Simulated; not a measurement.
# From HSE06 to G0W0: LaCuSeO (P4/nmm)

Aim: the quasiparticle gap of LaCuSeO (P4/nmm), starting from HSE06.

Calculated with an electronic-structure code; HSE06, then G0W0 on it, plane waves, PAW.

**What was measured.**

- Gap 2.82 eV: experimental gap quoted from literature; bulk crystal (quoted in “Optimizing accuracy and efficacy in data-driven materials discovery for the solar production of hydrogen”, 2021, arxiv:2102.01154).

Report form: the programs' logs are mostly left out.

In doubt: masses and optical values from hybrid runs of this build are listed as unsure (step 3), which bears on the screening that GW takes from such a start; one-shot GW on d or f shells is unsure (step 3), so the values of those runs are not to be relied on.

### 1. The starting structure

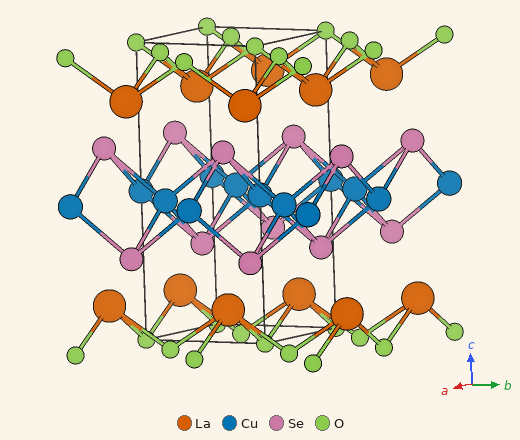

The cell as given, slightly off an axis (lanthanum orange, copper blue, selenium pink, oxygen green). 2×2×1 cells are drawn. Some periodic images of atoms are drawn too.

The cell and positions come from the Crystallography Open Database and are kept as given unless a step says otherwise. Spin-orbit coupling is left out unless a step names it.

### 2. The starting point: HSE06

HSE06 mixes in a quarter of exact exchange at short range. Exchange couples all pairs of k points, which makes a full band path dear, so levels are read on the mesh and at chosen points.

This step: DFT, HSE06, plane waves, PAW; PAW set soft_1.

input.yaml reads:

```yaml
crystal:
  lattice:
    - [4.06712, 0.0, 0.0]
    - [0.0, 4.06712, 0.0]
    - [0.0, 0.0, 8.7975]
  atoms:
    - { symbol: La, position: [0.5, 0.0, 0.1398] }
    - { symbol: La, position: [0.0, 0.5, 0.8602] }
    - { symbol: Cu, position: [0.5, 0.5, 0.5] }
    - { symbol: Cu, position: [0.0, 0.0, 0.5] }
    - { symbol: Se, position: [0.5, 0.0, 0.6698] }
    - { symbol: Se, position: [0.0, 0.5, 0.3302] }
    - { symbol: O, position: [0.5, 0.5, 0.0] }
    - { symbol: O, position: [0.0, 0.0, 0.0] }
kpoints:
  mp_grid: { grid: [4, 4, 2] }
  band_path:
    path:
      - [0.0, 0.0, 0.0]
      - [0.0, 0.5, 0.0]
      - [0.5, 0.5, 0.0]
      - [0.0, 0.0, 0.5]
      - [0.0, 0.5, 0.5]
      - [0.5, 0.5, 0.5]
    npoints: 1
hamiltonian:
  xc: hse06
  pseudopotentials: { kind: paw, paw: { folder: soft_1 } }
scf:
  occupations: { method: fixed }
  n_extra_bands: 6
output:
  eigenvalues: true
```

On the command line:

```console
$ dft run input.yaml --threads 2 --pin off --max-ram 92160MiB --backend cuda --events-out ev --progress --plain --runs-dir out --devices 1 --max-vram 13GiB
```

Run time: 57 s. Hardware: 1 × NVIDIA H100 80GB HBM3 (shared by 6 runs) with 2 threads of AMD EPYC 7R13 (Zen 3), shared host; peak memory 1.4 GiB; 70 s of CPU time.

Numbers from this step:

| Quantity | Value |
| --- | --- |
| gap | 2.735 eV |
| valence top at | Γ |
| conduction bottom at | Γ |
| least direct gap | 2.735 eV |
| exact-exchange fraction | 0.25 |

The gap is direct, at Γ.

### 3. G0W0 on the 4×4×2 mesh

G0W0 replaces the xc potential by the self-energy, built once from these orbitals. Only a window of levels is corrected, while the sums run over the empty bands that the input names. This step takes PAW set soft_1 files.

This step: G0W0 on HSE06, plane waves, PAW; PAW set soft_1.

input.yaml, the sections that differ from step 2:

```yaml
kpoints:
  mp_grid: { grid: [4, 4, 2] }
scf:
  occupations: { method: fixed }
gw:
  n_empty_bands: 434
  ecut_chi: 120
  qp_bands: [v2, c2]
  qp_kpoints: band_edges
  screening: { model: contour_deformation }
# crystal, hamiltonian: as in step 2
# output: removed
```

It took 2.1 min on 1 × NVIDIA H100 80GB HBM3 (shared by 6 runs) with 2 threads; peak memory 2.3 GiB.

This step gave:

```
bands summed                                 : 486
RPA ε∞ on this mesh (eigenvalues)            : 5.148, 6.262, 6.262
plane waves in the screening matrix          : 427
q-points in the mesh                         : 32
G0W0 gap on the mesh                         : 2.703 eV
k of the valence top                         : 0, 0, 0
k of the conduction bottom                   : 0, 0, 0
starting gap on the mesh                     : 2.735 eV
Z at the valence top                         : 0.7756
Z at the conduction bottom                   : 0.8202
least direct G0W0 gap on the computed points : 2.703 eV
```

The gap on the mesh goes from 2.73 eV to 2.70 eV, a correction of −0.03 eV. Between the two edge states, bare exchange in place of the xc potential would open the gap by 7.55 eV, and correlation takes back 7.58 eV.

Limits: finite bands, cutoff and mesh; f levels unsure; d shell near the gap, gap tends to lie low; no spin-orbit coupling; coarse k mesh. v1 is the top filled band, c1 the lowest empty one. The levels before and after the correction (eV, zero at the valence-band top of each column):

```csv
,conduction bottom,valence top
HSE06,2.73,0.00
G0W0,2.70,0.00
```

```csv
,level,occupation,energy (eV)
HSE06,Γ v2-v1,2,0.000
HSE06,Γ c1,0,2.735
HSE06,Γ c2,0,2.777
G0W0,Γ v2-v1,2,0.000
G0W0,Γ c1,0,2.703
G0W0,Γ c2,0,3.032
```

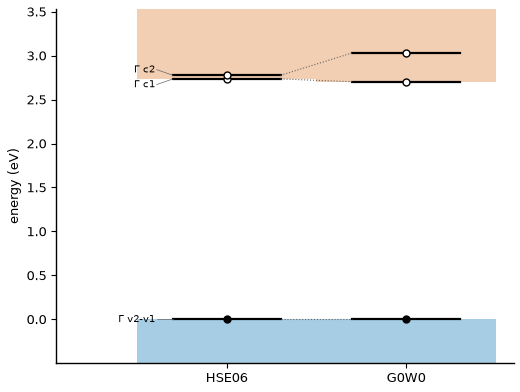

Levels before and after the correction. Shaded: valence and conduction bands. Filled marks are occupied levels, open marks empty ones.

Mean over the mesh in bins of 0.25 1/Å. The static inverse dielectric function, diagonal by length of q+G:

```csv
length of q+G (Å⁻¹),"static inverse dielectric function, diagonal"
0.36,0.220
0.50,0.235
0.79,0.299
1.02,0.361
1.24,0.417
1.51,0.488
1.75,0.549
2.00,0.610
2.25,0.663
2.49,0.708
2.75,0.751
3.00,0.786
3.25,0.817
3.51,0.846
3.75,0.868
4.00,0.890
4.25,0.908
4.49,0.923
4.75,0.937
5.01,0.949
5.25,0.958
5.50,0.966
```

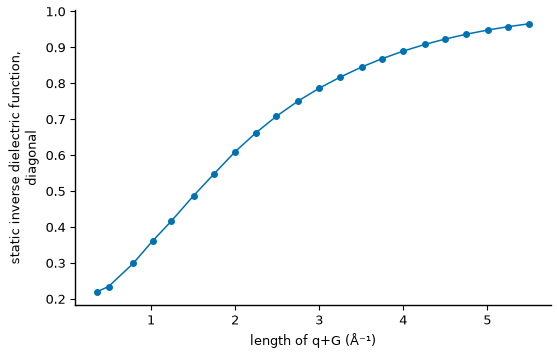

Static inverse dielectric function, diagonal, plotted against length of q+G.

How the two edges are built up, in eV (the quasiparticle level is the starting level plus Σx plus Σc less Vxc):

```csv
run,edge,start,Σx,Σc,Vxc,Z,QP
G0W0,valence top,11.02,-29.00,3.54,-25.65,0.78,11.21
G0W0,conduction bottom,13.75,-8.62,-4.04,-12.83,0.82,13.92
```

For a hybrid start, Vxc holds its share of exact exchange.

### 4. Summary of results

```yaml
hse06_gap: 2.73 eV, direct
g0w0_gap_on_the_mesh: 2.70 eV, from k = Γ to k = Γ
gw_settings: 4×4×2 mesh, 434 empty bands, screening to 120 eV, PAW set soft_1 files
known_limits: not at the basis limit; f levels unsure; d shell near the gap, gap tends to lie low; no spin-orbit coupling; coarse k mesh
```

**Reading.** G0W0 changes the gap by −0.03 eV, from 2.73 eV to 2.70 eV on the mesh: the valence edge shifts by +0.20 eV and the conduction edge by +0.17 eV on the run's own scale. Z is 0.78 and 0.82 at the edges, as usual for well-defined quasiparticles. The GW step took 2.1 min, about 2.2 times the 57 s of the HSE06 step. Bands and cutoff are finite, so the gap is not at the basis limit. The miss can reach some tenths of an eV and take either sign; the mesh is an error of its own. Against experiment, by G0W0@HSE06: the gap of 2.70 eV lies −0.12 eV from the measured 2.82 eV (kind not stated, quoted 2021). The calculation has static nuclei and no excitons; a measured gap holds zero-point and thermal motion, which mostly lowers it. The 4×4×2 mesh is coarse for this cell (its supercell is 16 Å along the shortest edge). The RPA ε∞ on it, from the HSE06 start, is 5.15 and 6.26; such meshes misread the long-range screening, most where the gap is narrow. Empty 4f levels lie among the conduction bands. Their place in the start is unsure; it enters the screening, and the edge itself where they lie low. A d shell, filled or nearly so, lies near the gap. One-shot GW converges very slowly in bands there, not always from below, and on a semilocal start the gap tends to come out low; starts rich in exact exchange can overshoot instead. The many-body steps are scalar-relativistic: spin-orbit coupling is not in them.

[Paths, hosts, dates, memory and timing lines, banners, echoed tables and standing remarks are left out of the program output.]

[Logs are printed without paths, hosts, clocks, repeated set-up lines and the standing remarks that a program may print on its own settings, such as how far it seeks lower states.]

[Runs of the session that timed out or met a known fault of the program may be left out.]

[Cells called generated may have been cut or substituted from an entry of the Crystallography Open Database or the Materials Project.]

[Hosts, paths, dates, database ids (printed as entryN), source tags and the programs' standing remarks are cut or masked in the printed files.]
